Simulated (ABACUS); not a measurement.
## Band-structure run of CSO (part 1 of 2)

CSO (3 atoms in the cell), computed with Kohn-Sham DFT of a periodic cell, PBEsol, PseudoDojo NC SR 0.4.1 PBEsol standard, no spin polarisation (ABACUS 3.10.1).

The structure derives from a Materials Project entry.

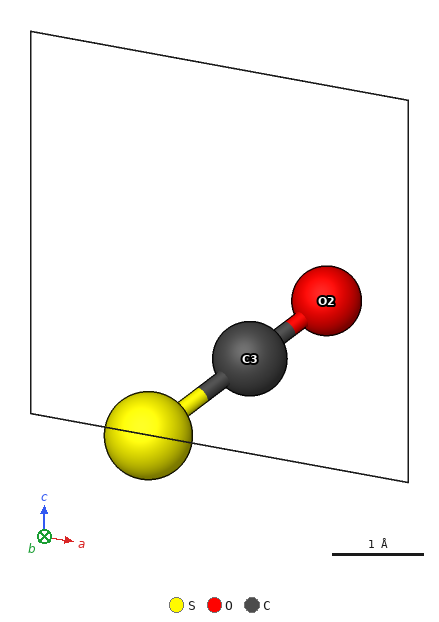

Figure 1. The structure as given in the input (ball-and-stick view of the cell of the calculation, along the b axis; atoms are numbered from 1 in the order of the input). An atom can appear more than once, as a periodic image. Near neighbours in the periodic cell (some may lie outside the picture): S has 1 C at 1.56 Å; O has 1 C at 1.18 Å; C has 1 O at 1.18 Å and 1 S at 1.56 Å.

**Input file**
```
INPUT_PARAMETERS
suffix              CSO
calculation         scf
basis_type          pw
pseudo_dir          ./
symmetry            1
dft_functional      pbesol
ecutwfc             84
pseudo_rcut         7
nspin               1
nbands              18
ks_solver           dav
smearing_method     fd
smearing_sigma      0.00367493
scf_thr             1e-08
scf_nmax            100
mixing_type         broyden
mixing_beta         0.7
cal_force           1
cal_stress          1
out_chg             1
kpar                4
```

**File STRU**
```
ATOMIC_SPECIES
S 32.0600 S.upf
O 15.9990 O.upf
C 12.0110 C.upf

LATTICE_CONSTANT
1.8897261246

LATTICE_VECTORS
2.6007160000 -3.6278610000 0.0000000000
2.6007160000 3.6278610000 0.0000000000
-0.9309900000 0.0000000000 4.1416230000

ATOMIC_POSITIONS
Direct

S
0.0
1
0.3116820000 0.3116820000 0.9985050000 1 1 1

O
0.0
1
0.7837420000 0.7837420000 0.4364290000 1 1 1

C
0.0
1
0.5803870000 0.5803870000 0.2483450000 1 1 1
```

**File KPT**
```
K_POINTS
0
Gamma
6 6 6 0 0 0
```

Launch command:
```bash
OMP_NUM_THREADS=1 mpirun -np 4 abacus > log
```

**Log**
```
ABACUS v3.10.1

               Atomic-orbital Based Ab-initio Computation at UStc

 ------------------------------------------------------------------------------------

 READING GENERAL INFORMATION
                           global_out_dir = OUT.CSO/
                           global_in_card = INPUT
                               pseudo_dir = ./
                              orbital_dir =
                                    DSIZE = 4
                                    GSIZE = 1

 READING UNITCELL INFORMATION
                                    ntype = 3
                  lattice constant (Bohr) = 1.88973
              lattice constant (Angstrom) = 1

 READING ATOM TYPE 1
                               atom label = S
                      L=0, number of zeta = 1
                      L=1, number of zeta = 1
                      L=2, number of zeta = 1
             number of atom for this type = 1

 READING ATOM TYPE 2
                               atom label = O
                      L=0, number of zeta = 1
                      L=1, number of zeta = 1
                      L=2, number of zeta = 1
             number of atom for this type = 1

 READING ATOM TYPE 3
                               atom label = C
                      L=0, number of zeta = 1
                      L=1, number of zeta = 1
                      L=2, number of zeta = 1
             number of atom for this type = 1

                        TOTAL ATOM NUMBER = 3
DIRECT COORDINATES
    atom                   x                   y                   z     mag                  vx                  vy                  vz
taud_S1            0.3116820000        0.3116820000        0.9985050000  0.0000        0.0000000000        0.0000000000        0.0000000000
taud_O1            0.7837420000        0.7837420000        0.4364290000  0.0000        0.0000000000        0.0000000000        0.0000000000
taud_C1            0.5803870000        0.5803870000        0.2483450000  0.0000        0.0000000000        0.0000000000        0.0000000000

                          Volume (Bohr^3) = 527.401
                             Volume (A^3) = 78.1526

 Lattice vectors: (Cartesian coordinate: in unit of a_0)
             +2.60072            -3.62786                  +0
             +2.60072            +3.62786                  +0
             -0.93099                  +0            +4.14162
 Reciprocal vectors: (Cartesian coordinate: in unit of 2 pi/a_0)
            +0.192255           -0.137822          +0.0432167
            +0.192255           +0.137822          +0.0432167
                   -0                  -0           +0.241451
 The esolver type has been set to : ksdft_pw

                PAO radial cut off (Bohr) = 7

 Read in pseudopotential file is S.upf
                     pseudopotential type = NC
          exchange-correlation functional = PBESOL
                 nonlocal core correction = 1
                        valence electrons = 6
                                     lmax = 2
                           number of zeta = 2
                     number of projectors = 6
                           L of projector = 0
                           L of projector = 0
                           L of projector = 1
                           L of projector = 1
                           L of projector = 2
                           L of projector = 2
                PAO radial cut off (Bohr) = 7

 Read in pseudopotential file is O.upf
                     pseudopotential type = NC
          exchange-correlation functional = PBESOL
                 nonlocal core correction = 1
                        valence electrons = 6
                                     lmax = 2
                           number of zeta = 2
                     number of projectors = 5
                           L of projector = 0
                           L of projector = 0
                           L of projector = 1
                           L of projector = 1
                           L of projector = 2
                PAO radial cut off (Bohr) = 7

 Read in pseudopotential file is C.upf
                     pseudopotential type = NC
          exchange-correlation functional = PBESOL
                 nonlocal core correction = 1
                        valence electrons = 4
                                     lmax = 1
                           number of zeta = 2
                     number of projectors = 4
                           L of projector = 0
                           L of projector = 0
                           L of projector = 1
                           L of projector = 1
     initial pseudo atomic orbital number = 12

 SETUP THE ELECTRONS NUMBER
             electron number of element S = 6
       total electron number of element S = 6
             electron number of element O = 6
       total electron number of element O = 6
             electron number of element C = 4
       total electron number of element C = 4
            AUTOSET number of electrons:  = 16
                           occupied bands = 8
                                   NBANDS = 18
                                   NLOCAL = 27

 SETUP THE PLANE WAVE BASIS
 energy cutoff for charge/potential (unit:Ry) = 336
            fft grid for charge/potential = [ 50, 50, 48 ]
                        fft grid division = [ 1, 1, 1 ]
        big fft grid for charge/potential = [ 50, 50, 48 ]
                                     nbxx = 120000
                                     nrxx = 120000

 SETUP PLANE WAVES FOR CHARGE/POTENTIAL
                    number of plane waves = 54855
                         number of sticks = 1801

 PARALLEL PW FOR CHARGE/POTENTIAL
     PROC   COLUMNS(POT)             PW
        1           1801          54855
 --------------- sum -------------------
        1           1801          54855
                            number of |g| = 13981
                                  max |g| = 30.3921
                                  min |g| = 0

----------- Double Check Mixing Parameters Begin ------------
mixing_type: broyden
mixing_beta: 0.7
mixing_gg0: 1
mixing_gg0_min: 0.1
mixing_ndim: 8
----------- Double Check Mixing Parameters End ------------

 LATTICE VECTORS: (CARTESIAN COORDINATE: IN UNIT OF A0)
             +2.60072            -3.62786                  +0
             +2.60072            +3.62786                  +0
             -0.93099                  +0            +4.14162
                       right hand lattice = 1
                                   NORM_A = 4.46375
                                   NORM_B = 4.46375
                                   NORM_C = 4.24497
                           ALPHA (DEGREE) = 97.3413
                           BETA  (DEGREE) = 97.3413
                           GAMMA (DEGREE) = 108.729

 The lattice vectors have been changed (STRU_SIMPLE.cif)

(for optimal symmetric configuration:)
                             BRAVAIS TYPE = 13
                     BRAVAIS LATTICE NAME = 13. Monoclinic A (base-center)
                                    ibrav = 13
                                    IBRAV = 13
                                  BRAVAIS = BASE CENTERED MONOLINIC CELL
                       LATTICE CONSTANT A = 5.20143
                                B/A RATIO = 1.39495
                                C/A RATIO = 1.98748
                                COS(BETA) = -0.91624
Original cell was already a primitive cell.
                        ROTATION MATRICES = 4
              PURE POINT GROUP OPERATIONS = 2
                   SPACE GROUP OPERATIONS = 2
                                       C2 = 0
                                       C3 = 0
                                       C4 = 0
                                       C6 = 0
                                       S1 = 1
                                       S3 = 0
                                       S4 = 0
                                       S6 = 0
                              POINT GROUP = C_1h
                                       C2 = 0
                                       C3 = 0
                                       C4 = 0
                                       C6 = 0
                                       S1 = 1
                                       S3 = 0
                                       S4 = 0
                                       S6 = 0
               POINT GROUP IN SPACE GROUP = C_1h

 SETUP K-POINTS
                                    nspin = 1
                   Input type of k points = Monkhorst-Pack(Gamma)
                                   nkstot = 216
                       right hand lattice = 1
(for reciprocal lattice: )
                             BRAVAIS TYPE = 13
                     BRAVAIS LATTICE NAME = 13. Monoclinic A (base-center)
                                    ibrav = 13
                       right hand lattice = 1
(for k-lattice: )
                             BRAVAIS TYPE = 13
                     BRAVAIS LATTICE NAME = 13. Monoclinic A (base-center)
                                    ibrav = 13
                       right hand lattice = 1
                        ROTATION MATRICES = 4
                               nkstot_ibz = 68
K-POINTS REDUCTION ACCORDING TO SYMMETRY
     IBZ    DIRECT_X    DIRECT_Y    DIRECT_Z  WEIGHT  ibz2bz
       1  0.00000000  0.00000000  0.00000000  0.0046       0
       2  0.16666667  0.00000000  0.00000000  0.0185       1
       3  0.33333333  0.00000000  0.00000000  0.0185       2
       4  0.50000000  0.00000000  0.00000000  0.0093       3
       5  0.16666667  0.16666667  0.00000000  0.0093       7
       6  0.33333333  0.16666667  0.00000000  0.0185       8
       7  0.50000000  0.16666667  0.00000000  0.0185       9
       8 -0.16666667  0.33333333  0.00000000  0.0185      10
       9 -0.16666667  0.16666667  0.00000000  0.0093      11
      10  0.33333333  0.33333333  0.00000000  0.0093      14
      11  0.50000000  0.33333333  0.00000000  0.0185      15
      12 -0.33333333  0.33333333  0.00000000  0.0093      16
      13  0.50000000  0.50000000  0.00000000  0.0046      21
      14  0.00000000  0.00000000  0.16666667  0.0093      36
      15  0.16666667  0.00000000  0.16666667  0.0185      37
      16  0.33333333  0.00000000  0.16666667  0.0185      38
      17  0.50000000  0.00000000  0.16666667  0.0185      39
      18  0.33333333  0.00000000 -0.16666667  0.0185      40
      19 -0.16666667  0.00000000  0.16666667  0.0185      41
      20  0.16666667  0.16666667  0.16666667  0.0093      43
      21  0.33333333  0.16666667  0.16666667  0.0185      44
      22  0.50000000  0.16666667  0.16666667  0.0185      45
      23 -0.33333333  0.16666667  0.16666667  0.0185      46
      24 -0.16666667  0.16666667  0.16666667  0.0185      47
      25  0.33333333  0.33333333  0.16666667  0.0093      50
      26  0.50000000  0.33333333  0.16666667  0.0185      51
      27 -0.33333333  0.33333333  0.16666667  0.0185      52
      28 -0.16666667  0.33333333  0.16666667  0.0185      53
      29  0.50000000  0.50000000  0.16666667  0.0093      57
      30  0.50000000  0.33333333 -0.16666667  0.0185      58
[... 38 further k points ...]

                               nkstot now = 68
[... K-POINTS DIRECT COORDINATES: 68 rows ...]

           k-point number in this process = 17
       minimum distributed K point number = 17
[... stars of the k points ...]

[... K-POINTS CARTESIAN COORDINATES: 17 rows ...]

[... K-POINTS DIRECT COORDINATES: 17 rows ...]

 SETUP PLANE WAVES FOR WAVE FUNCTIONS
     energy cutoff for wavefunc (unit:Ry) = 84
              fft grid for wave functions = [ 50, 50, 48 ]
                    number of plane waves = 8437
                         number of sticks = 523

 PARALLEL PW FOR WAVE FUNCTIONS
     PROC   COLUMNS(POT)             PW
        1            523           8437
 --------------- sum -------------------
        1            523           8437

 SETUP NONLOCAL PSEUDOPOTENTIALS IN PLANE WAVE BASIS
 S non-local projectors:
 projector 1 L=0
 projector 2 L=0
 projector 3 L=1
 projector 4 L=1
 projector 5 L=2
 projector 6 L=2
 O non-local projectors:
 projector 1 L=0
 projector 2 L=0
 projector 3 L=1
 projector 4 L=1
 projector 5 L=2
 C non-local projectors:
 projector 1 L=0
 projector 2 L=0
 projector 3 L=1
 projector 4 L=1
      TOTAL NUMBER OF NONLOCAL PROJECTORS = 39

 Init Non-Local PseudoPotential table :
 Init Non-Local-Pseudopotential done.

                                     npwx = 6884

 Make real space PAO into reciprocal space.
       max mesh points in Pseudopotential = 701
     dq(describe PAO in reciprocal space) = 0.01
                                    max q = 1104

 number of pseudo atomic orbitals for S is 2
WARNING: norm of atomic wavefunction # 1 of atomic type S is 0.999996, renormalized
WARNING: norm of atomic wavefunction # 2 of atomic type S is 0.999702, renormalized

 number of pseudo atomic orbitals for O is 2
WARNING: norm of atomic wavefunction # 2 of atomic type O is 0.999978, renormalized

 number of pseudo atomic orbitals for C is 2
WARNING: norm of atomic wavefunction # 1 of atomic type C is 0.999989, renormalized
WARNING: norm of atomic wavefunction # 2 of atomic type C is 0.999526, renormalized

 -------------------------------------------
 SELF-CONSISTENT
 -------------------------------------------
                                 init_chg = atomic

 PW ALGORITHM --------------- ION=   1  ELEC=   1--------------------------------

 Density error is 0.307718862441
                          Error Threshold = 0.01
----------------------------------------------------------
     Energy           Rydberg                 eV
```
